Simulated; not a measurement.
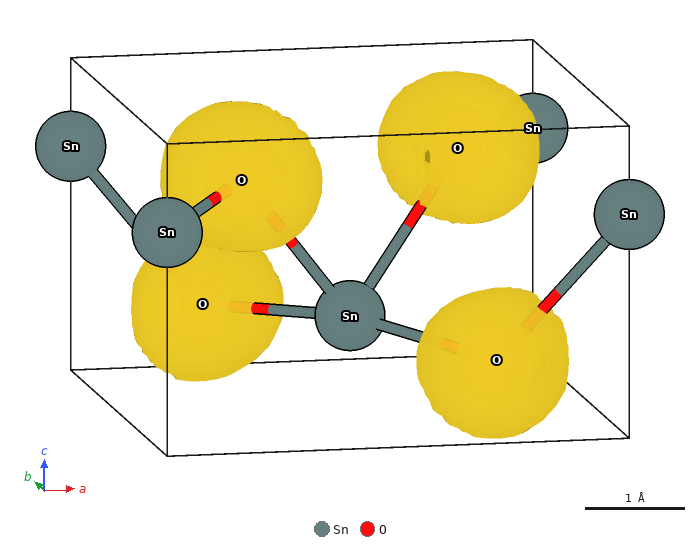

The picture shows: SnO2. Isosurface of the ELF at 0.75 (yellow), seen slightly off an axis. Core shells and regions of very low density are left out. Sticks mark near contacts.

Space group P2₁2₁2; not relaxed (largest force 1.1 eV/Å); computed pressure about −7 GPa in this cell; PAW files of the earlier set (soft_1).

Method: DFT PBEsol, scalar-relativistic, plane waves, PAW.

Core electrons are frozen (PAW), and the valence fields are smoothed inside the atomic spheres.

### Where are the electrons localised?

The ELF exceeds this value in four regions wrapped around O (the valence shell of each), counted in one cell of 6 atoms. Regions shared between cells count once. Along the contacts the grid gives the following. Sn–O (2.08 Å): the ELF peaks at about 0.80 in the valence shell of O, 0.6 Å from its nucleus, and is about 0.30 at the midpoint: no shared electron pair shows on this line. Sn–O (2.15 Å): the ELF peaks at about 0.80 in the valence shell of O, 0.6 Å from its nucleus, and is about 0.25 at the midpoint (no shared electron pair shows on this line).

### Metal or insulator at this level of theory?

It is gapped, with a Kohn–Sham gap of 0.96 eV on the k-point mesh, an upper bound to the gap of this method.

The PBEsol single point behind this (6 atoms in its input) took 29 s (wall time) on 2 threads of Arm Neoverse N1, with a peak memory of 0.44 GiB. Launch command: `dft run input.yaml --threads 2 --pin off --max-ram 4096MiB --backend cpu --events-out ev --progress --plain --runs-dir out`. The host was shared, and the program was a development build.
